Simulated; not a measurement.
# Run report: Ti, single-point calculation

The run: single-point calculation of Ti (3 atoms in the cell). Method and program: DFT, PBE, plane waves, PAW, no spin polarisation.

The structure derives from an entry of the Crystallography Open Database.

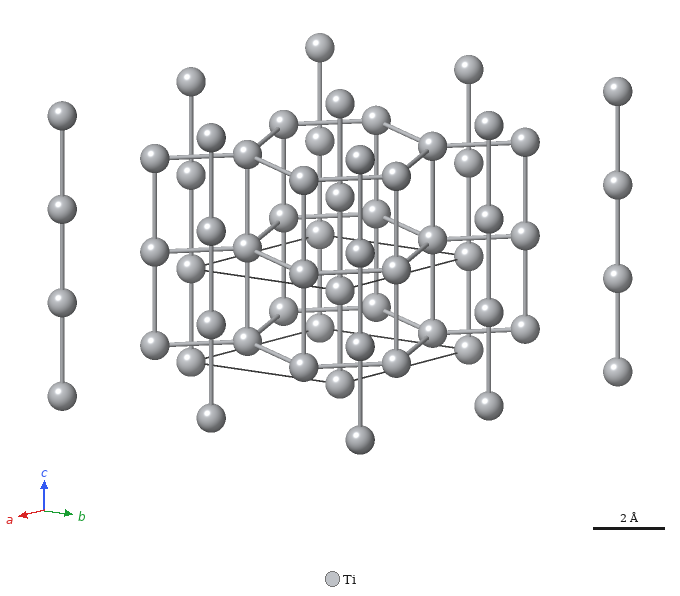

**Figure 1.** The input geometry (ball-and-stick view of the cell of the calculation, repeated 2 × 2 × 3, seen at an oblique angle).

Input file
```yaml
crystal:
  lattice:
    - [4.5888300735, 0.0, 0.0]
    - [-2.2944150368, 3.9740434173, 0.0]
    - [0.0, 0.0, 2.8311959362]
  atoms:
    - { symbol: Ti, position: [0.0, 0.0, 0.0] }
    - { symbol: Ti, position: [0.3333333333, 0.6666666667, 0.5] }
    - { symbol: Ti, position: [0.6666666667, 0.3333333333, 0.5] }
basis:
  ecutwfc: 420
kpoints:
  mp_grid: { grid: [6, 6, 6] }
  band_path:
    path:
      - [[0.0, 0.0, 0.0], [0.5, 0.0, 0.0], [0.33333333, 0.33333333, 0.0], [0.0, 0.0, 0.0], [0.0, 0.0, 0.5], [0.5, 0.0, 0.5], [0.33333333, 0.33333333, 0.5], [0.0, 0.0, 0.5]]
      - [[0.5, 0.0, 0.5], [0.5, 0.0, 0.0]]
      - [[0.33333333, 0.33333333, 0.5], [0.33333333, 0.33333333, 0.0]]
    npoints: 14
hamiltonian:
  xc: pbe
scf:
  occupations: { method: fermi_dirac, width: 0.15 }
  n_extra_bands: 7
output:
  forces: true
  stress: true
  eigenvalues: true
  populations: true
  dos: { projected: true, de: 0.02, nscf_kmesh: { grid: [9, 9, 9] } }
  bader: true
  write_density: true
  write_potential: true
  elf: true
  volumetric_format: npy
```

Machine: 1 thread of Arm Neoverse V2, 24 GiB of memory available, shared host.

Run as:
```bash
dft run input.yaml --threads 1 --pin off --max-ram 2560MiB --backend cpu --events-out ev --progress --plain --runs-dir out
```

Output
```
scf.n_extra_bands = 7 over 18 filled bands (N_el = 36.0): the run solves 25 bands
Engine: dft, aarch64-unknown-linux-gnu
Pseudopotentials: kind: paw
Pseudopotential: Ti, paw, valence charge 12, recommended cutoff 420 eV (normal), Ti.paw
Functional definition: PBE
  parameter kappa = 0.804
  parameter beta = 0.06672455060314922
  exchange = pbe_x(kappa = kappa, mu = beta*pi^2/3)
  correlation = pbe_c(beta = beta)
Crystal: 3 atoms, lattice volume = 51.630 Å³
Basis set: ecut = 420 eV, 987 PW (Γ), exchange–correlation on 64×64×40 points (8 copies of the dense FFT grid, shifted against one another)
Bands: 25, of which v1, the nominal top of the filled ones, is band 18 counted from 1 (17 counted from 0)
Symmetry: 24 space group operations
Space group: P6/mmm (ITA 191), of the structure as read, at distance tolerance 3.7e-5 Å
k-points: 28 of 216
Non-local potential: Ti, projectors of the file, l = 0: 3, l = 1: 2, l = 2: 3, l = 3: 1
PAW form: soft (Blöchl's): semilocal exchange-correlation on the pseudo side does not see the compensation charge
PAW one-centre angular grid: Ti, 590 points (default); XC on 64 Gauss nodes
Initial density: superposition of atomic densities (neutral atoms: chi_scale 0, normalization atom), corrected by the library's trained network
Initial wavefunctions: pseudopotential atomic-orbital guess
Functional: x = pbe(κ = 0.804, μ = 0.2195149727645171), c = pbe(β = 0.06672455060314922)
SCF iter   1: F=—  HF=-7499.144801 eV  |F-HF|=—  |Δ(HF+E_count)|=         —  Δρ=8.44e-3  dr2=4.32e-2  ethr=1.77e-3  ⟨swp⟩=3.6  Hψ=2595  notcnv=0
preconditioner: auto → none  [metal: Δε(μ)=0.043 eV  Ē_g=3.105 eV  σ=0.150 eV  W_gap=0.07  n_scr=8 (ndim 8)  ℏωp=17.9 eV  f_vac=0.000  D(μ)=3.24/eV (n_scr^D=32)  sad-step TF]
SCF iter   2: F=—  HF=-7499.139182 eV  |F-HF|=—  |Δ(HF+E_count)|=   5.62e-3  Δρ=4.99e-3  dr2=1.87e-2  ethr=1.20e-4  ⟨swp⟩=1.0  Hψ=924  notcnv=0
SCF iter   3: F=—  HF=-7499.136915 eV  |F-HF|=—  |Δ(HF+E_count)|=   2.27e-3  Δρ=4.82e-4  dr2=1.41e-4  ethr=5.19e-5  ⟨swp⟩=2.0  Hψ=763  notcnv=0
SCF iter   4: F=—  HF=-7499.136892 eV  |F-HF|=—  |Δ(HF+E_count)|=   2.36e-5  Δρ=1.13e-4  dr2=7.77e-6  ethr=3.92e-7  ⟨swp⟩=2.1  Hψ=1075  notcnv=0
SCF iter   5: F=—  HF=-7499.136840 eV  |F-HF|=—  |Δ(HF+E_count)|=   5.14e-5  Δρ=2.99e-5  dr2=2.70e-7  ethr=2.16e-8  ⟨swp⟩=2.0  Hψ=1131  notcnv=0
SCF iter   6: F=-7499.136840 eV  HF=-7499.136840 eV  |F-HF|=6.28e-9  |Δ(HF+E_count)|=   7.66e-9  Δρ=5.89e-6  dr2=1.46e-8  ethr=2.78e-10  ⟨swp⟩=7.4  Hψ=3950  notcnv=0
SCF 1 converged in 6 iterations: F = -7499.136840 eV  dr2 = 1.46e-8
  greatest PAW one-centre occupation: 0.999 electrons in one spin orbital (limit 2), on the Ti atom at site 0 (counted from 0), in its partial waves of l = 0
```

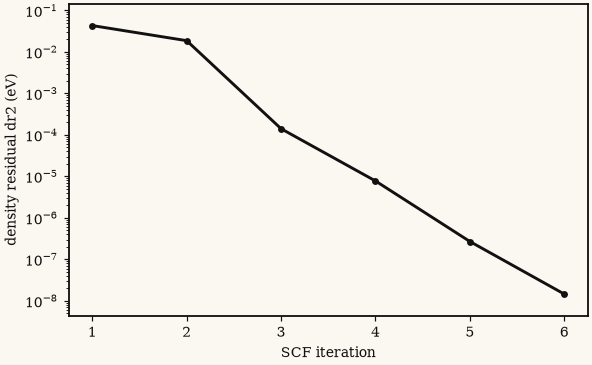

**Figure 2.** Convergence of the self-consistent field: density residual dr2 against the SCF iteration. The residual falls at every step.

```
NSCF: frozen V_eff on 129 k-points
NSCF: frozen V_eff on 60 k-points
SCF converged after 6 iterations
Free energy (F): -7499.136840 eV
Harris-Foulkes:  -7499.136840 eV  (|F-HF|=6.28e-9)
Internal energy: -7498.873297 eV  (E = F + TS)
E sigma→0 (E₀):  -7499.005069 eV
Entropy (-TS):   -0.263543 eV (-87.848 meV/atom)
Fermi energy:    13.369307 eV
--- Per-component energies (eV) ---
  E_band       = -467.981482
  E_kinetic    = 817.874747
  E_local      = -2433.536405  (includes V_loc(G=0)·N_el)
  E_nonlocal   = 24.655874
  E_hartree    = 1001.119617
  E_xc         = -292.562460
  E_vxc        = -366.037584  (∫ρ·V_xc dr)
  E_paw        = -3143.081380  (= ΣΔE_a)
  E_vpaw       = -513.173820  (= ΣTr[D̂ρ^β])
  E_aug_tail   = 0.000370  (compensation charges beyond the density's cutoff)
  E_ewald      = -3473.343659
  E_smearing   = -0.263543  (= −TS)
  E_closure    = 0.000000  (closes the sum)
  Σ components = -7499.136840   (vs F -7499.136840, Δ=0.00e0)
--- Forces (eV/Å), atoms counted from 1 ---
  atom   1  Ti     0.00000000    -0.00000000     0.00000000
  atom   2  Ti    -0.00000000    -0.00000000     0.00000000
  atom   3  Ti    -0.00000000     0.00000000     0.00000000
  max |Σ_I F_I| component: 3.70e-17 eV/Å
--- Stress (GPa, compression-positive) ---
       -0.001674       0.000000       0.000000
       -0.000000      -0.001674       0.000000
        0.000000       0.000000       0.003913
  P = ⅓ Tr σ = 0.0002 GPa (0.002 kbar)
--- Band table (eV; the first three rows and the last of 28) ---
  k-point 0: bands = ["-43.4013", "-43.1843", "-43.0271", "-19.7235", "-19.7235", "-19.6641", "-19.6641", "-19.3642", "-19.1870", "-19.1143", "-19.0789", "-19.0789", "7.3363", "11.4858", "12.7110", "12.7110", "12.7875", "12.7875", "13.3665", "14.0847", "14.7049", "14.7049", "15.2509", "15.2509", "15.3248"]
  k-point 1: bands = ["-43.3839", "-43.1741", "-43.0139", "-19.6984", "-19.6984", "-19.6488", "-19.6488", "-19.4689", "-19.3148", "-19.2207", "-19.0814", "-19.0814", "7.9489", "11.9226", "12.3384", "12.3384", "12.5242", "12.5242", "14.1698", "14.5842", "14.5842", "14.6160", "15.1163", "15.1163", "15.6773"]
  k-point 2: bands = ["-43.3483", "-43.1540", "-42.9875", "-19.6685", "-19.6457", "-19.6457", "-19.6180", "-19.6180", "-19.5702", "-19.4296", "-19.0886", "-19.0886", "9.5392", "11.6598", "11.6598", "12.0392", "12.0392", "12.4173", "14.6034", "14.6034", "14.6962", "14.6962", "16.0871", "16.1560", "16.1560"]
  k-point 27: bands = ["-43.3300", "-43.0597", "-43.0597", "-19.8975", "-19.7441", "-19.7441", "-19.5310", "-19.4920", "-19.4920", "-19.3501", "-19.3501", "-19.0205", "10.7950", "12.0017", "12.0017", "12.3016", "12.3016", "12.4709", "14.0678", "14.0678", "14.2280", "14.2280", "15.5087", "16.1606", "16.6992"]
--- Löwdin populations: 3 sites ---
  site symbol       q [e]
     0     Ti     11.7412
     1     Ti     11.9213
     2     Ti     11.9213
  spilling = 0.011558 (of n_electrons = 36.000000)
--- Bader charges: 3 sites ---
  site symbol  charge [e]  shift [e]
     0     Ti      0.4775     0.0000
     1     Ti     -0.2388     0.0000
     2     Ti     -0.2388     0.0000
  estimated error of the sums over rays = 2.8e-4 e
```

File bader_charges.tsv
```
# site	symbol	x_ang	y_ang	z_ang	partial_charge_e	electrons	volume_ang3	relative_density_drop	shared_charge_e	partial_wave_shift_e
# quadrature_error_electrons = 2.8e-4
0	Ti	0.0000	0.0000	0.0000	0.47754	21.52246	15.07	-	0.47754	0.00000
1	Ti	0.0000	2.6494	1.4156	-0.23877	22.23877	18.28	-	-0.23877	0.00000
2	Ti	2.2944	1.3247	1.4156	-0.23877	22.23877	18.28	-	-0.23877	0.00000
```

Summary

```json
{"quantity": "outcome", "value": "converged"}
{"quantity": "space group (tolerance 0.01 Å)", "value": "P6/mmm (191)"}
{"quantity": "electrons treated", "value": "36"}
{"quantity": "free energy", "value": "−7499.1368 eV"}
{"quantity": "Fermi energy", "value": "13.369 eV"}
{"quantity": "gap on the k-point mesh", "value": "none (metallic)"}
{"quantity": "pressure", "value": "0.00 GPa"}
{"quantity": "largest force (length of the vector)", "value": "under 0.001 eV/Å"}
{"quantity": "wall time", "value": "17 s"}
{"quantity": "peak memory", "value": "0.33 GiB"}
```

These settings are looser than, or depart from, a standard set-up, so the numbers are not reference values for this system. Results for this metal are sensitive to the k-point mesh.
